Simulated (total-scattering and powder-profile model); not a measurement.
# CdCl₂: G(r) from the crystal structure

CdCl₂ (space group R3̄m, No. 166); a = 3.850 Å and c = 17.460 Å. G(r) = 4πr(ρ(r) − ρ₀) was simulated for X-rays from the atoms' positions and thermal motion, cut at Q = 20 Å⁻¹ as a measurement would be.

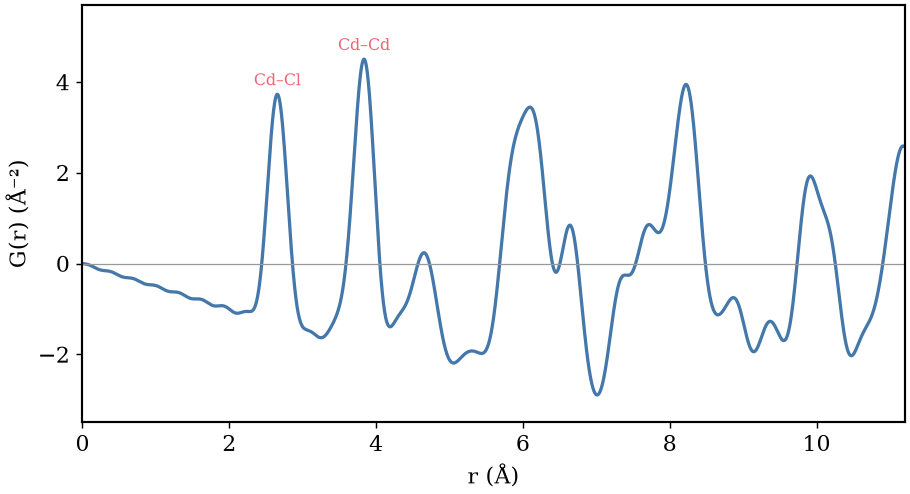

Cd–Cl pairs make the first peak, at 2.65 Å. In the structure Cd has six Cl neighbours at 2.66 Å. Next come Cl–Cl pairs at 3.66 Å. Below the first distance there are no pairs, so G(r) falls along −4πρ₀r, here with ρ₀ = 0.040 atoms/Å³; the ripples on that line and between the peaks come from the cut at Q = 20 Å⁻¹. With X-rays a pair counts by the product of its electrons: Cd–Cd weighs 8.0 times as much as Cl–Cl.

| pair | distance (Å) | neighbours per first atom |
| --- | --- | --- |
| Cd–Cl | 2.66 | 6 |
| Cl–Cl | 3.66 | 6 |
| Cd–Cd | 3.85 | 6 |
| Cl–Cl | 3.85 | 6 |
| Cd–Cl | 4.37 | 2 |
| Cd–Cl | 4.68 | 6 |
| Cl–Cl | 5.31 | 6 |
